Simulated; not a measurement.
# AlBH (doublet): correlated methods under varied settings at angle Al2–B1–H3 = 103.7°

Aim: run AlBH (doublet) at one geometry under a spread of methods, basis sets, frozen cores, active spaces and options, and see what each costs and gives.

The runs use an electronic-structure code, Gaussian basis; the settings change from run to run.

## (1) The geometry

The geometry derives from a PBE0/def2-TZVP stationary point (not a proven minimum). One angle is set to the value named; bond lengths are kept.

3 atoms, charge 0, spin multiplicity 2.

Atoms are counted from 1 here; the program's logs count them from 0.

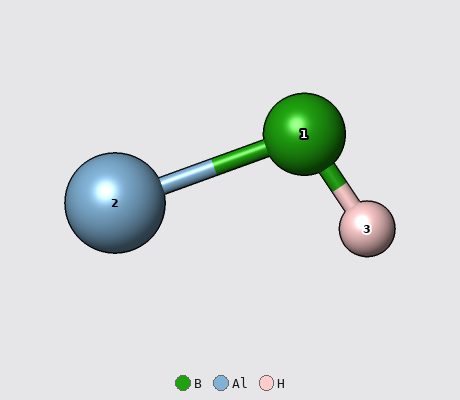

The structure; boron green, aluminium light blue, hydrogen pink; atoms are numbered from 1 in the order of the file.

Coordinates:

```
B     0.0000   -0.8393    1.2036
Al    0.0000    0.3374   -0.5601
H     0.0000   -0.0297    2.0843
```

## (2) CISDT/STO-3G

Contents of in.yaml:

```yaml
crystal:
  periodic: [false, false, false]
  atoms:
    - {symbol: B, position_ang: [0.000000, -0.839266, 1.203592]}
    - {symbol: Al, position_ang: [0.000000, 0.337387, -0.560119]}
    - {symbol: H, position_ang: [0.000000, -0.029679, 2.084291]}
basis:
  gaussian: {orbitals: STO-3G}
magnetization: {spin_polarized: false, initial_magnetization: 1}
correlation: {active_space: {ras: {orbitals: [3, 1, 5], electrons: 7, max_holes: 3, max_particles: 3}, fixed_orbitals: true}}
```

On the command line:

```bash
$ dft run in.yaml --threads 1 --pin off --events-out ev --progress --plain --max-ram 2393MiB
```

The log of the run:

```text
Functional definition: HF
  name "HF"
  cite "Fock, Z. Phys. 61, 126 (1930) doi:10.1007/BF01340294"
  parent pbe
  exchange = exact_x
  correlation = 0
167 factors; integrals over basis functions are off by at most 8.1e-5 eV
mean field evaluation 1: about -7175.7519 eV, gradient 9.8e0 eV
mean field evaluation 2: about -7175.7641 eV, gradient 9.8e0 eV
mean field evaluation 4: about -7177.0540 eV, gradient 2.1e0 eV
mean field evaluation 8: about -7177.3025 eV, gradient 1.2e-3 eV
mean field evaluation 16: about -7176.2479 eV, gradient 3.6e-1 eV
mean field evaluation 32: about -7176.3510 eV, gradient 7.2e-1 eV
mean field evaluation 64: about -7176.2496 eV, gradient 3.8e-5 eV
mean field -7177.30155016 eV, -263.7609670185 hartree, gradient 1.5e-6 eV, S^2 0.750000; 7 other end points of the search recorded, 0 dependent functions left out
reference -7177.30155016 eV, -263.7609670185 hartree; 10, 9 occupied and 5, 6 virtual orbitals, 167 factors
state -7179.24479234 eV, -263.8323798517 hartree
Total energy: -7179.24479234 eV, -263.8323798517 hartree
```

It took 0.33 s on 1 thread of Intel Xeon Platinum 8375C at 2.90GHz, shared host.

From the report: 1,510 determinants.

## (3) CCSDT(Q) on UHF/cc-pVDZ

Contents of in.yaml:

```yaml
crystal:
  periodic: [false, false, false]
  atoms:
    - {symbol: B, position_ang: [0.000000, -0.839266, 1.203592]}
    - {symbol: Al, position_ang: [0.000000, 0.337387, -0.560119]}
    - {symbol: H, position_ang: [0.000000, -0.029679, 2.084291]}
basis:
  gaussian: {orbitals: cc-pVDZ, fitting: {mean_field: def2-universal-jkfit}}
magnetization: {spin_polarized: true, initial_magnetization: 1}
correlation: {method: ccsdt_q, electrons: outside_noble_gas}
```

The command is unchanged.

The log of the run (excerpt; [...] marks lines left out):

```text
Functional definition: HF
  name "HF"
  cite "Fock, Z. Phys. 61, 126 (1930) doi:10.1007/BF01340294"
  parent pbe
[...]
221 factors; integrals over basis functions are off by at most 2.7e-1 eV
[...]
mean field -7266.96075402 eV, -267.0558819874 hartree, gradient 2.8e-6 eV, S^2 1.342779; 33 other end points of the search recorded, 0 dependent functions left out
determinant -7266.96075402 eV, -267.0558819874 hartree, with singles and doubles -7270.45333368 eV, -267.1842319225 hartree
determinant -7266.88135002 eV, -267.0529639443 hartree, with singles and doubles -7270.52032664 eV, -267.1866938683 hartree
determinant -7266.76071630 eV, -267.0485307367 hartree, with singles and doubles -7270.38189152 eV, -267.1816064717 hartree
determinant -7266.53796212 eV, -267.0403446717 hartree, with singles and doubles -7270.31972777 eV, -267.1793219959 hartree
[...]
determinant -7266.53796212 eV, -267.0403446717 hartree, with singles and doubles -7270.38306949 eV, -267.1816497613 hartree
determinant -7266.50534600 eV, -267.0391460512 hartree, with singles and doubles -7270.43141558 eV, -267.1834264471 hartree
determinant -7266.34888948 eV, -267.0333963803 hartree, with singles and doubles -7270.46160114 eV, -267.1845357459 hartree
6 core orbitals not correlated: weight in the atoms' cores, before any rotation towards them, 1.000 or more for the frozen orbitals, at most 0.000 for the correlated occupied ones
reference -7266.34888948 eV, -267.0333963803 hartree; 4, 3 occupied and 27, 28 virtual orbitals, 221 factors
second order -3.08351418 eV of doubles, -0.00000000 eV of singles
cycle   1  -3.69988557 eV  change   -6.2e-1 eV  update   1.0e-1
[...]
cycle  31  -4.37593313 eV  change   -2.5e-7 eV  update   7.2e-7
perturbative correction -0.01736382 eV, -0.0006381087 hartree
Total energy: -7270.74218643 eV, -267.1948470652 hartree
```

Run time: 12 s. Hardware: 1 thread of Intel Xeon Platinum 8375C at 2.90GHz, shared host.

From the report: ⟨S²⟩ of the determinant 0.781 (pure doublet: 0.75); correlation -4.3933 eV; T1 0.069; largest double amplitude 0.16.

## (4) CCSDT(Q)/B on UHF/6-31G*

Contents of in.yaml:

```yaml
crystal:
  periodic: [false, false, false]
  atoms:
    - {symbol: B, position_ang: [0.000000, -0.839266, 1.203592]}
    - {symbol: Al, position_ang: [0.000000, 0.337387, -0.560119]}
    - {symbol: H, position_ang: [0.000000, -0.029679, 2.084291]}
basis:
  gaussian: {orbitals: "6-31G*", point_charges: [{charge: 1.00, position_ang: [2.991, -0.783, -0.547]}]}
magnetization: {spin_polarized: true, initial_magnetization: 1}
correlation: {method: ccsdt_q_b, electrons: outside_noble_gas}
```

The command is unchanged.

The log of the run (excerpt; [...] marks lines left out):

```text
Functional definition: HF
  name "HF"
  cite "Fock, Z. Phys. 61, 126 (1930) doi:10.1007/BF01340294"
  parent pbe
[...]
612 factors; integrals over basis functions are off by at most 1.3e-7 eV
[...]
mean field -7266.93438999 eV, -267.0549131272 hartree, gradient 2.8e-6 eV, S^2 1.471104; 15 other end points of the search recorded, 0 dependent functions left out
determinant -7266.93438999 eV, -267.0549131272 hartree, with singles and doubles -7270.09647995 eV, -267.1711177896 hartree
determinant -7266.73984358 eV, -267.0477636785 hartree, with singles and doubles -7270.02743663 eV, -267.1685804945 hartree
determinant -7266.13956015 eV, -267.0257036693 hartree, with singles and doubles -7269.18472722 eV, -267.1376114951 hartree
determinant -7265.96823263 eV, -267.0194074991 hartree, with singles and doubles -7269.50841335 eV, -267.1495067408 hartree
determinant -7266.93438999 eV, -267.0549131272 hartree, with singles and doubles -7270.16920755 eV, -267.1737904798 hartree
determinant -7266.73984358 eV, -267.0477636785 hartree, with singles and doubles -7270.10868493 eV, -267.1715663144 hartree
determinant -7266.45423676 eV, -267.0372678212 hartree, with singles and doubles -7270.16882657 eV, -267.1737764791 hartree
6 core orbitals not correlated: weight in the atoms' cores, before any rotation towards them, 1.000 or more for the frozen orbitals, at most 0.000 for the correlated occupied ones
reference -7266.93438999 eV, -267.0549131272 hartree; 4, 3 occupied and 26, 27 virtual orbitals, 612 factors
second order -2.25562809 eV of doubles, -0.00000000 eV of singles
cycle   1  -2.73457116 eV  change   -4.8e-1 eV  update   8.6e-2
[...]
cycle  41  -3.52017810 eV  change    3.5e-7 eV  update   5.1e-7
perturbative correction -0.02140835 eV, -0.0007867425 hartree
Total energy: -7270.47597645 eV, -267.1850640288 hartree
```

It took 12 s on 1 thread of Intel Xeon Platinum 8375C at 2.90GHz, shared host.

From the report: ⟨S²⟩ of the determinant 1.471 (pure doublet: 0.75); correlation -3.5416 eV; T1 0.162; largest double amplitude 0.21. The determinant is far from a pure spin state, so its energy mixes those of several spin states (harmless only where they are near-degenerate, as at dissociation).

## (5) CCSDT(Q)/B on ROHF/6-31G

Contents of in.yaml:

```yaml
crystal:
  periodic: [false, false, false]
  atoms:
    - {symbol: B, position_ang: [0.000000, -0.839266, 1.203592]}
    - {symbol: Al, position_ang: [0.000000, 0.337387, -0.560119]}
    - {symbol: H, position_ang: [0.000000, -0.029679, 2.084291]}
basis:
  gaussian: {orbitals: 6-31G}
magnetization: {spin_polarized: false, initial_magnetization: 1}
correlation: {method: ccsdt_q_b, electrons: all}
scf: {lower_state_search: light}
```

Launched as before.

The log of the run (excerpt; [...] marks lines left out):

```text
Functional definition: HF
  name "HF"
  cite "Fock, Z. Phys. 61, 126 (1930) doi:10.1007/BF01340294"
  parent pbe
[...]
510 factors; integrals over basis functions are off by at most 1.6e-7 eV
[...]
mean field -7265.68489993 eV, -267.0089952145 hartree, gradient 2.2e-6 eV, S^2 0.750000; 12 other end points of the search recorded, 0 dependent functions left out
[...]
determinant -7265.68489993 eV, -267.0089952145 hartree, with singles and doubles -7268.30568783 eV, -267.1053073934 hartree
determinant -7265.25431365 eV, -266.9931714606 hartree, with singles and doubles -7268.36835941 eV, -267.1076105312 hartree
determinant -7263.16782093 eV, -266.9164942673 hartree, with singles and doubles -7266.72684125 eV, -267.0472858516 hartree
determinant -7263.07841309 eV, -266.9132085897 hartree, with singles and doubles -7266.31962479 eV, -267.0323209227 hartree
determinant -7265.68489993 eV, -267.0089952145 hartree, with singles and doubles -7268.31372757 eV, -267.1056028482 hartree
determinant -7265.25431365 eV, -266.9931714606 hartree, with singles and doubles -7268.36582467 eV, -267.1075173813 hartree
[...]
unrestricted determinant -7265.90316715 eV, -267.0170163865 hartree, S^2 1.2688
reference -7265.25431365 eV, -266.9931714606 hartree; 10, 9 occupied and 14, 15 virtual orbitals, 510 factors
second order -2.15236534 eV of doubles, -0.02320262 eV of singles
cycle   1  -2.66326834 eV  change   -4.9e-1 eV  update   1.1e-1
[...]
cycle  30  -3.28760695 eV  change    1.9e-6 eV  update   1.6e-6
perturbative correction -0.01093644 eV, -0.0004019068 hartree
Total energy: -7268.55285704 eV, -267.1143906942 hartree
```

It took 18 s on 1 thread of Intel Xeon Platinum 8375C at 2.90GHz, shared host; peak memory 0.42 GiB.

From the report: correlation -3.2985 eV; T1 0.046; largest double amplitude 0.15.

## (6) CCSD(T) on UHF/def2-SVPD

Contents of in.yaml:

```yaml
crystal:
  periodic: [false, false, false]
  atoms:
    - {symbol: B, position_ang: [0.000000, -0.839266, 1.203592]}
    - {symbol: Al, position_ang: [0.000000, 0.337387, -0.560119]}
    - {symbol: H, position_ang: [0.000000, -0.029679, 2.084291]}
basis:
  gaussian: {orbitals: def2-SVPD}
magnetization: {spin_polarized: true, initial_magnetization: 1}
correlation: {method: ccsd_t, electrons: outside_noble_gas}
accuracy: high
scf: {lower_state_search: full}
```

The command is unchanged.

The log of the run (excerpt; [...] marks lines left out):

```text
Functional definition: HF
  name "HF"
  cite "Fock, Z. Phys. 61, 126 (1930) doi:10.1007/BF01340294"
  parent pbe
[...]
972 factors; integrals over basis functions are off by at most 3.2e-9 eV
[...]
mean field -7264.16464067 eV, -266.9531267171 hartree, gradient 3.1e-8 eV, S^2 1.351145; 39 other end points of the search recorded, 0 dependent functions left out
determinant -7264.16464067 eV, -266.9531267171 hartree, with singles and doubles -7267.72590175 eV, -267.0840006478 hartree
determinant -7264.08619326 eV, -266.9502438278 hartree, with singles and doubles -7267.79788580 eV, -267.0866460130 hartree
determinant -7263.97674503 eV, -266.9462216794 hartree, with singles and doubles -7267.65544321 eV, -267.0814113443 hartree
determinant -7263.71878086 eV, -266.9367416710 hartree, with singles and doubles -7267.58360343 eV, -267.0787712810 hartree
[...]
determinant -7263.71878086 eV, -266.9367416710 hartree, with singles and doubles -7267.63118564 eV, -267.0805198950 hartree
determinant -7263.69402210 eV, -266.9358318035 hartree, with singles and doubles -7267.67944271 eV, -267.0822933096 hartree
determinant -7263.52871731 eV, -266.9297569644 hartree, with singles and doubles -7267.71592440 eV, -267.0836339868 hartree
6 core orbitals not correlated: weight in the atoms' cores, before any rotation towards them, 1.000 or more for the frozen orbitals, at most 0.000 for the correlated occupied ones
reference -7263.52871731 eV, -266.9297569644 hartree; 4, 3 occupied and 42, 43 virtual orbitals, 972 factors
second order -3.17087447 eV of doubles, -0.00000000 eV of singles
cycle   1  -4.18720673 eV  change    3.6e-7 eV  update   3.7e-6
[...]
cycle  25  -4.18720370 eV  change  -6.0e-10 eV  update  5.2e-10
perturbative correction -0.21964787 eV, -0.0080719105 hartree
Total energy: -7267.93556888 eV, -267.0917057726 hartree
```

It took 33 s on 1 thread of Intel Xeon Platinum 8375C at 2.90GHz, shared host.

From the report: ⟨S²⟩ of the determinant 0.788 (pure doublet: 0.75); correlation -4.4069 eV; T1 0.066; largest double amplitude 0.13.

## (7) The runs in one table

```csv
level,correlated,functions,energy (eV),time
CISDT/STO-3G,valence,15,-7179.2448,0.33 s
CCSDT(Q) on UHF/cc-pVDZ,outside noble gas,37,-7270.7422,12 s
CCSDT(Q)/B on UHF/6-31G* (beside a point charge),outside noble gas,36,-7270.4760,12 s
CCSDT(Q)/B on ROHF/6-31G,all,24,-7268.5529,18 s
CCSD(T) on UHF/def2-SVPD,outside noble gas,52,-7267.9356,33 s
```

## (8) Results

| quantity | value |
| --- | --- |
| runs | 5 |
| quickest | CISDT/STO-3G, 0.33 s |
| slowest | CCSD(T) on UHF/def2-SVPD, 33 s |

What this shows: Total energies in different bases, with other cores or another treatment of relativity can't be set against each other. CCSD(T) on UHF/def2-SVPD took 100 times as long as CISDT/STO-3G; the jobs differ in more than the method.
